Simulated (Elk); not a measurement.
**Li2O (Fm-3m): optical spectra by all-electron TDDFT kernels and BSE**

Aim: the absorption spectrum of Li2O (Fm-3m) from independent particles, RPA, two TDDFT kernels and the Bethe-Salpeter equation.

Program: Elk 11.2.3 (patched build). Level of theory: PBE with a scissors shift, linear response and BSE, all-electron APW+lo. Results are calculated unless marked as measured.

### 1. Set-up

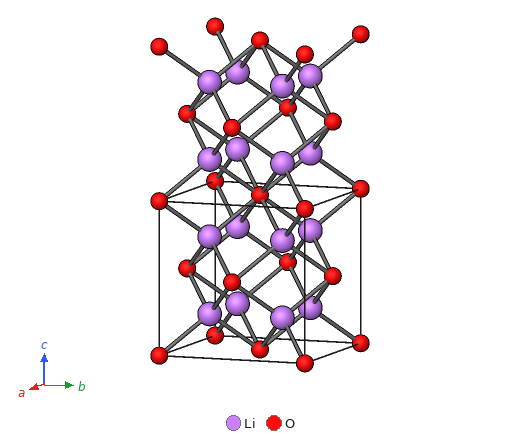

Start, viewed slightly off an axis; lithium purple, oxygen red. 1×1×2 cells are drawn. This picture shows the conventional cell, with its axes. Some periodic images of atoms are drawn too.

Coordinates:

```cif
data_structure
_symmetry_space_group_name_H-M 'P 1'
_symmetry_Int_Tables_number 1
_cell_length_a 3.2598
_cell_length_b 3.2598
_cell_length_c 3.2598
_cell_angle_alpha 60.000
_cell_angle_beta 60.000
_cell_angle_gamma 60.000
_cell_volume 24.49
loop_
_atom_site_label
_atom_site_type_symbol
_atom_site_fract_x
_atom_site_fract_y
_atom_site_fract_z
_atom_site_occupancy
Li1 Li 0.25000 0.25000 0.25000 1
Li2 Li 0.75000 0.75000 0.75000 1
O3 O 0.00000 0.00000 0.00000 1
```

The cell and positions come from the Crystallography Open Database and are kept as given unless a step says otherwise.

### 2. Ground state

elk.in reads:

```
tasks
  0

xctype
  20

rgkmax
  8.5

gmaxvr
  18.0

lmaxapw
  10

lmaxo
  8

nxlo
  2

lorbcnd
  .true.

autolinengy
  .true.

tshift
  .false.

ngridk
  8 8 8

swidth
  0.0005

maxscl
  80

sppath
  './'

avec
  -0.0000000000 4.3558187173 4.3558187173
  4.3558187173 0.0000000000 4.3558187173
  4.3558187173 4.3558187173 -0.0000000000

atoms
  2
  'Li.in'
  2
  0.2500000000 0.2500000000 0.2500000000
  0.7500000000 0.7500000000 0.7500000000
  'O.in'
  1
  0.0000000000 0.0000000000 0.0000000000
```

Run with:

```bash
$ OMP_NUM_THREADS=4 elk > log
```

Numbers of over 12 decimals in the logs are rounded to 6 here.

The program printed:

```text
┌─────────────────────────┐
│ Elk code version 11.2.3 │
└─────────────────────────┘

All units are atomic (Hartree, Bohr, etc.)

┌─────────────────────────────────────────────────┐
│ Ground-state run starting from atomic densities │
└─────────────────────────────────────────────────┘

Lattice vectors :
  -0.000000000       4.355818717       4.355818717
   4.355818717       0.000000000       4.355818717
   4.355818717       4.355818717      -0.000000000

Reciprocal lattice vectors :
 -0.7212404504      0.7212404504      0.7212404504
  0.7212404504     -0.7212404504      0.7212404504
  0.7212404504      0.7212404504     -0.7212404504

Unit cell volume      :    165.2872621
Brillouin zone volume :    1.500721896

Muffin-tin inner radius fraction :   0.1000000000E-01

Nuclei treated as point charges

Species : 1 (Li)
 parameters loaded from : Li.in
 name : lithium
 nuclear charge    :   -3.000000000
 electronic charge :    3.000000000
 atomic mass :    12652.66898
 muffin-tin radius :    1.800000000
 number of radial points in muffin-tin :    593
 inner part over the whole radius :   0.9806707936E-02
 number on inner part of muffin-tin    :    401
 approximate nuclear radius :   0.4000070961E-04
 number of mesh points to nuclear radius :    148
 atomic positions (lattice), magnetic fields (Cartesian) :
  1 :   0.25000000  0.25000000  0.25000000    0.00000000  0.00000000  0.00000000
  2 :  -0.25000000 -0.25000000 -0.25000000    0.00000000  0.00000000  0.00000000

Species : 2 (O)
 parameters loaded from : O.in
 name : oxygen
 nuclear charge    :   -8.000000000
 electronic charge :    8.000000000
 atomic mass :    29165.12205
 muffin-tin radius :    1.800000000
 number of radial points in muffin-tin :    593
 inner part over the whole radius :   0.9958443124E-02
 number on inner part of muffin-tin    :    408
 approximate nuclear radius :   0.5115538663E-04
 number of mesh points to nuclear radius :    173
 atomic positions (lattice), magnetic fields (Cartesian) :
  1 :   0.00000000  0.00000000  0.00000000    0.00000000  0.00000000  0.00000000

Total number of atoms per unit cell :    3
Total muffin-tin volume :    73.28707342
 ratio of muffin-tin to unit cell volume :   0.4433921433

Spin treatment :
 spin-unpolarised

Number of Bravais lattice symmetries :   48
Number of crystal symmetries         :   48
Crystal has inversion symmetry
Real symmetric eigensolver will be used

k-point grid :      8     8     8
k-point offset :    0.000000000       0.000000000       0.000000000
k-point set is reduced with full crystal symmetry group
Total number of k-points :       29

Muffin-tin radius times maximum |G+k| :    8.500000000
 using average radius
Maximum |G+k| for APW functions       :    4.722222222
Maximum (1/2)|G+k|²                   :    11.14969136
Maximum |G| for potential and density :    18.00000000
[...]
electron kinetic            :      92.152158420720
 core electron kinetic       :      58.318689218539
 Coulomb                     :     -169.91184431245
 Coulomb potential           :     -117.67736261523
 nuclear-nuclear             :     -27.122325665796
 electron-nuclear            :     -168.79440091659
 Hartree                     :      26.004882269926
 Madelung                    :     -111.07316300484
 xc potential                :     -20.433993027290
 exchange                    :     -12.338957003726
 correlation                 :    -0.430304
 electron entropic           :    -0.10165598586027E-11
 total energy                :     -90.528946563476

Difference between fixed linearisation and Fermi energies (dlefe) :  -0.4000119593E-01

Density of states at Fermi energy :   0.2000011983E-06
 (states/Hartree/unit cell)

Estimated indirect band gap :   0.2830478955
 from k-point 1 to k-point 1
Estimated direct band gap   :   0.2830478955
 at k-point 1

Charges :
 core                        :    2.000000000
 valence                     :    12.00000000
 interstitial                :    1.410823543
 muffin-tins (core leakage)
  species : 1 (Li)
   atom 1                    :    2.188565222     (   0.000000000    )
   atom 2                    :    2.188565222     (   0.000000000    )
  species : 2 (O)
   atom 1                    :    8.212046014     ( -0.2728760271E-06)
 total in muffin-tins        :    12.58917646
 total calculated charge     :    14.00005115
 total charge                :    14.00000000
 error                       :   0.5114961133E-04

[... loops left out ...]

┌──────────────────┐
│ Loop number : 17 │
└──────────────────┘

Energies :
 Fermi                       :     0.50988160521255E-01
 sum of occupied eigenvalues :     -44.058668623011
 electron kinetic            :      90.188779998727
 core electron kinetic       :      58.305932956220
 Coulomb                     :     -168.19065939410
 Coulomb potential           :     -118.27730446134
 nuclear-nuclear             :     -27.122325665796
 electron-nuclear            :     -164.71737828059
 Hartree                     :      23.649044552281
 Madelung                    :     -109.05200716343
 xc potential                :     -15.970144160397
 exchange                    :     -11.998699309776
 correlation                 :    -0.432293
 electron entropic           :    -0.98971116096218E-12
 total energy                :     -90.432871644405

Difference between fixed linearisation and Fermi energies (dlefe) :  -0.5436810941E-01

Density of states at Fermi energy :   0.2000016335E-06
 (states/Hartree/unit cell)

Estimated indirect band gap :   0.1836463557
 from k-point 1 to k-point 21
Estimated direct band gap   :   0.1949877627
 at k-point 1

Charges :
 core                        :    2.000000000
 valence                     :    12.00000000
 interstitial                :    1.733751497
 muffin-tins (core leakage)
  species : 1 (Li)
   atom 1                    :    2.263496873     (   0.000000000    )
   atom 2                    :    2.263496873     (   0.000000000    )
  species : 2 (O)
   atom 1                    :    7.739254757     ( -0.2724625912E-06)
 total in muffin-tins        :    12.26624850
 total calculated charge     :    14.00004135
 total charge                :    14.00000000
 error                       :   0.4134643636E-04

┌──────────────────────────────┐
│ Self-consistent loop stopped │
└──────────────────────────────┘

Wrote STATE.OUT
```

The job ended after 17 s (4 threads of Arm Neoverse V1, shared host; peak memory 0.15 GiB; 58 s of CPU time).

Gap 5.00 eV, least direct gap 5.31 eV on this mesh.

### 3. TB09 potential

The TB09 potential is fitted to give wider gaps than a GGA at the cost of a density functional; the difference of the two least direct gaps sets the scissors shift.

Changes to elk.in since step 2:

```diff
@@ -4,3 +4,3 @@
 xctype
-  20
+  100 208 12
 
@@ -18,9 +18,3 @@
 
-nxlo
-  2
-
 lorbcnd
-  .true.
-
-autolinengy
   .true.
@@ -37,3 +31,12 @@
 maxscl
-  80
+  35
+
+mixtype
+  3
+
+epspot
+  1.e-5
+
+epsengy
+  1.0
```

Run with:

```bash
$ OMP_NUM_THREADS=4 elk > log
```

The program printed:

```text
┌─────────────────────────┐
│ Elk code version 11.2.3 │
└─────────────────────────┘

All units are atomic (Hartree, Bohr, etc.)

┌─────────────────────────────────────────────────┐
│ Ground-state run starting from atomic densities │
└─────────────────────────────────────────────────┘

Lattice vectors :
  -0.000000000       4.355818717       4.355818717
   4.355818717       0.000000000       4.355818717
   4.355818717       4.355818717      -0.000000000

Reciprocal lattice vectors :
 -0.7212404504      0.7212404504      0.7212404504
[...]
muffin-tins (core leakage)
  species : 1 (Li)
   atom 1                    :    2.212022346     (   0.000000000    )
   atom 2                    :    2.212022346     (   0.000000000    )
  species : 2 (O)
   atom 1                    :    7.983894795     ( -0.2741656546E-06)
 total in muffin-tins        :    12.40793949
 total calculated charge     :    14.00004733
 total charge                :    14.00000000
 error                       :   0.4732843161E-04

Tran-Blaha '09 constant c :    1.420523953

┌──────────────────────────────┐
│ Self-consistent loop stopped │
└──────────────────────────────┘

Wrote STATE.OUT
[key lines of the parts left out:]
total energy                :     -77.616291527895
```

It took 45 s on 4 threads; peak memory 0.15 GiB.

Gap 7.54 eV, least direct gap 7.54 eV on this mesh. The potential's own target was not met, but the gap had settled. The shift taken is 2.239 eV.

### 4. Shifted mesh for spectra

Spectra converge faster on a mesh shifted off the symmetry points, so the states are solved again there.

Changes to elk.in since step 3:

```diff
@@ -4,3 +4,3 @@
 xctype
-  100 208 12
+  20
 
@@ -18,3 +18,9 @@
 
+nxlo
+  2
+
 lorbcnd
+  .true.
+
+autolinengy
   .true.
@@ -25,3 +31,3 @@
 ngridk
-  8 8 8
+  4 4 4
 
@@ -31,12 +37,9 @@
 maxscl
-  35
+  80
 
-mixtype
-  3
+vkloff
+  0.05 0.15 0.25
 
-epspot
-  1.e-5
-
-epsengy
-  1.0
+nempty
+  10
```

Run with:

```bash
$ OMP_NUM_THREADS=4 elk > log
```

The program printed:

```text
┌─────────────────────────┐
│ Elk code version 11.2.3 │
└─────────────────────────┘

All units are atomic (Hartree, Bohr, etc.)

┌─────────────────────────────────────────────────┐
│ Ground-state run starting from atomic densities │
└─────────────────────────────────────────────────┘

Lattice vectors :
  -0.000000000       4.355818717       4.355818717
   4.355818717       0.000000000       4.355818717
   4.355818717       4.355818717      -0.000000000

Reciprocal lattice vectors :
 -0.7212404504      0.7212404504      0.7212404504
[...]
interstitial                :    1.733481704
 muffin-tins (core leakage)
  species : 1 (Li)
   atom 1                    :    2.263465909     (   0.000000000    )
   atom 2                    :    2.263465909     (   0.000000000    )
  species : 2 (O)
   atom 1                    :    7.739586477     ( -0.2724620440E-06)
 total in muffin-tins        :    12.26651830
 total calculated charge     :    14.00004188
 total charge                :    14.00000000
 error                       :   0.4188214882E-04

┌──────────────────────────────┐
│ Self-consistent loop stopped │
└──────────────────────────────┘

Wrote STATE.OUT
[key lines of the parts left out:]
total energy                :     -90.432815651437
```

Wall time 34 s (4 threads); peak memory 0.17 GiB.

Gap 5.10 eV, least direct gap 5.41 eV on this mesh.

### 5. Independent particles

The simplest spectrum: a sum over transitions, no local fields.

Changes to elk.in since step 4:

```diff
@@ -1,3 +1,4 @@
 tasks
-  0
+  120
+  121
 
@@ -33,8 +34,2 @@
 
-swidth
-  0.0005
-
-maxscl
-  80
-
 vkloff
@@ -44,2 +39,20 @@
   10
+
+swidth
+  0.00551
+
+scissor
+  0.08228
+
+gmaxrf
+  2.5
+
+wplot
+  330 100 0
+  0.0 0.6080
+
+optcomp
+  1 1
+  2 2
+  3 3
```

Run with:

```bash
$ OMP_NUM_THREADS=4 elk > log
```

The program printed:

```text
┌─────────────────────────────────┐
│ Elk code version 11.2.3 started │
└─────────────────────────────────┘

Info(readinput): the functional depends on the density's gradient
 muffin-tin radial points multiplied by    2.00000
 (not where nrmtscf is given)

┌────────────────────┐
│ Current task : 120 │
└────────────────────┘

Info(genpmat): 1 of 64 k-points
Info(genpmat): 2 of 64 k-points
[... further progress lines ...]

Info(writepmat):
 momentum matrix elements written to file PMAT.OUT

┌────────────────────┐
│ Current task : 121 │
└────────────────────┘
Info(dielectric): 1 of 64 k-points
Info(dielectric): 2 of 64 k-points
[... further progress lines ...]

Info(dielectric):
 dielectric tensor written to EPSILON_ij.OUT
 optical conductivity written to SIGMA_ij.OUT
 for components
  i = 1, j = 1
  i = 2, j = 2
  i = 3, j = 3

┌──────────────────┐
│ Elk code stopped │
└──────────────────┘
```

Elapsed: 1.4 s, on 4 threads; peak memory 0.1 GiB; 4.6 s of CPU time.

ε(0) = 2.64, tallest peak 5.63 at 14.89 eV.

### 6. RPA with local fields

Local fields come in through the Hartree kernel.

Changes to elk.in since step 5:

```diff
@@ -1,4 +1,3 @@
 tasks
-  120
-  121
+  320
 
@@ -47,3 +46,3 @@
 gmaxrf
-  2.5
+  1.5
 
@@ -57,2 +56,5 @@
   3 3
+
+fxctype
+  1
```

Run with:

```bash
$ OMP_NUM_THREADS=4 elk > log
```

The program printed:

```text
┌─────────────────────────────────┐
│ Elk code version 11.2.3 started │
└─────────────────────────────────┘

Info(readinput): the functional depends on the density's gradient
 muffin-tin radial points multiplied by    2.00000
 (not where nrmtscf is given)

┌────────────────────┐
│ Current task : 320 │
└────────────────────┘
Info(tddftlr): 1 of 64 k-points
Info(tddftlr): 2 of 64 k-points
[... further progress lines ...]

Info(tddftlr):
 Dielectric tensor written to EPSILON_TDDFT_ij.OUT
 Inverse written to EPSINV_TDDFT_ij.OUT
 Macroscopic part written to EPSM_TDDFT_ij.OUT
 for components
  i = 1, j = 1
  i = 2, j = 2
  i = 3, j = 3

 Faraday angle parameters Δδ and Δβ written to FARADAY.OUT
 MOKE Kerr angle written to KERR_TDDFT.OUT
 Magnetic linear dichroism (MLD) spectrum written to MLD.OUT

 Note that the q-vector is zero and therefore the head of the
 tensor is a 3 × 3 matrix and the wings are 3 × ngrf matrices

┌──────────────────┐
│ Elk code stopped │
└──────────────────┘
```

Run time: 3.5 s. Hardware: 4 threads; peak memory 0.11 GiB; 13 s of CPU time.

ε(0) = 2.48, tallest peak 4.18 at 14.99 eV.

### 7. Bootstrap kernel

The bootstrap kernel is long-ranged and tied to the screening, and can bind an exciton.

Changes to elk.in since step 6:

```diff
@@ -58,3 +58,3 @@
 fxctype
-  1
+  210
```

Run with:

```bash
$ OMP_NUM_THREADS=4 elk > log
```

The program printed:

```text
┌─────────────────────────────────┐
│ Elk code version 11.2.3 started │
└─────────────────────────────────┘

Info(readinput): the functional depends on the density's gradient
 muffin-tin radial points multiplied by    2.00000
 (not where nrmtscf is given)

┌────────────────────┐
│ Current task : 320 │
└────────────────────┘
Info(tddftlr): 1 of 64 k-points
Info(tddftlr): 2 of 64 k-points
[... further progress lines ...]
Info(tddftlr): done 10 bootstrap iterations
 head of matrix v⁻¹⸍² f_xc v⁻¹⸍² :   0.2858671290
  multiplied by -4π gives α :   -3.592312290

Info(tddftlr):
 Dielectric tensor written to EPSILON_TDDFT_ij.OUT
 Inverse written to EPSINV_TDDFT_ij.OUT
 Macroscopic part written to EPSM_TDDFT_ij.OUT
 for components
  i = 1, j = 1
  i = 2, j = 2
  i = 3, j = 3

 Faraday angle parameters Δδ and Δβ written to FARADAY.OUT
 MOKE Kerr angle written to KERR_TDDFT.OUT
 Magnetic linear dichroism (MLD) spectrum written to MLD.OUT

 Note that the q-vector is zero and therefore the head of the
 tensor is a 3 × 3 matrix and the wings are 3 × ngrf matrices

┌──────────────────┐
│ Elk code stopped │
└──────────────────┘
```

Wall time 3.6 s (4 threads); peak memory 0.11 GiB; 13 s of CPU time.

ε(0) = 3.02, tallest peak 15.7 at 8.52 eV.

### 8. Adiabatic LDA kernel

A local kernel lacks the 1/q² term that binds excitons in a solid.

Changes to elk.in since step 7:

```diff
@@ -58,3 +58,3 @@
 fxctype
-  210
+  3
```

Run with:

```bash
$ OMP_NUM_THREADS=4 elk > log
```

The program printed:

```text
┌─────────────────────────────────┐
│ Elk code version 11.2.3 started │
└─────────────────────────────────┘

Info(readinput): the functional depends on the density's gradient
 muffin-tin radial points multiplied by    2.00000
 (not where nrmtscf is given)

┌────────────────────┐
│ Current task : 320 │
└────────────────────┘
Info(tddftlr): 1 of 64 k-points
Info(tddftlr): 2 of 64 k-points
[... further progress lines ...]

Info(tddftlr):
 Dielectric tensor written to EPSILON_TDDFT_ij.OUT
 Inverse written to EPSINV_TDDFT_ij.OUT
 Macroscopic part written to EPSM_TDDFT_ij.OUT
 for components
  i = 1, j = 1
  i = 2, j = 2
  i = 3, j = 3

 Faraday angle parameters Δδ and Δβ written to FARADAY.OUT
 MOKE Kerr angle written to KERR_TDDFT.OUT
 Magnetic linear dichroism (MLD) spectrum written to MLD.OUT

 Note that the q-vector is zero and therefore the head of the
 tensor is a 3 × 3 matrix and the wings are 3 × ngrf matrices

┌──────────────────┐
│ Elk code stopped │
└──────────────────┘
```

The job ended after 4.2 s (4 threads; peak memory 0.11 GiB; 14 s of CPU time).

ε(0) = 2.54, tallest peak 4.63 at 14.99 eV.

### 9. Inverse dielectric matrix

The static inverse dielectric matrix screens the electron-hole attraction in the next steps.

Changes to elk.in since step 8:

```diff
@@ -1,3 +1,3 @@
 tasks
-  320
+  180
 
@@ -46,3 +46,3 @@
 gmaxrf
-  1.5
+  2.5
 
@@ -56,5 +56,2 @@
   3 3
-
-fxctype
-  3
```

Run with:

```bash
$ OMP_NUM_THREADS=4 elk > log
```

The program printed:

```text
┌─────────────────────────────────┐
│ Elk code version 11.2.3 started │
└─────────────────────────────────┘

Info(readinput): the functional depends on the density's gradient
 muffin-tin radial points multiplied by    2.00000
 (not where nrmtscf is given)

┌────────────────────┐
│ Current task : 180 │
└────────────────────┘

Info(epsinv): 1 of 8 q-points
Info(epsinv): 2 of 8 q-points
[... further progress lines ...]

Info(writeepsinv):
 inverse RPA dielectric function, ϵ⁻¹(G,G',q,w), written to EPSINV.OUT

┌──────────────────┐
│ Elk code stopped │
└──────────────────┘
```

It took 32 s on 4 threads; peak memory 0.11 GiB.

[end of part 1 of 2]

[Paths, hosts, dates, memory and timing lines, banners, echoed tables and standing remarks are left out of the program output.]

[Logs are printed without paths, hosts, clocks, repeated set-up lines and the standing remarks that a program may print on its own settings, such as how far it seeks lower states.]

[Runs of the session that timed out or met a known fault of the program may be left out.]

[Hosts, paths, dates, database ids (printed as entryN), source tags and the programs' standing remarks are cut or masked in the printed files.]
